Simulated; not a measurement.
# Where the states of GaS monolayer stretched by 2 % lie

GaS monolayer stretched by 2 %, with a = 3.657 Å in the plane. Computed with PBEsol (a plane-wave cutoff of 420 eV and 12 × 12 × 1 k-points). The curves are smoothed (Gaussian, σ = 0.18 eV). Zero is the top of the valence band.

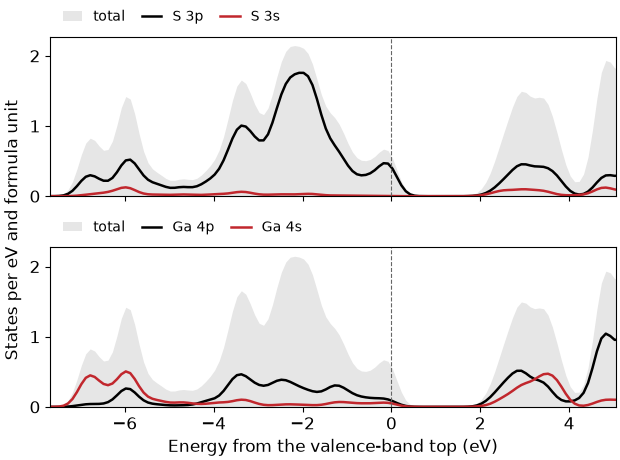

At the top of the valence band, within 1 eV of its edge, the states are mainly S 3p (64 %) with Ga 4p (23 %). A gap of 2.0 eV follows; the lowest empty states (up to 1.5 eV above the edge) are a mix of Ga 4p (33 %), S 3p (29 %) and Ga 4s (23 %). The upper valence band spans 7.1 eV and holds 7 electrons per formula unit. The tallest filled peak in the plot stands near −2.2 eV and is mostly S 3p (81 %) with Ga 4p (15 %).

PBEsol as a rule gives too small a gap.

The run (SCF, states at listed k-points and DOS, PBEsol, GaS, 4 atoms, k-mesh 12×12×1, cutoff 420 eV) took 8.4 s on 4 threads of Arm Neoverse V2, shared host.
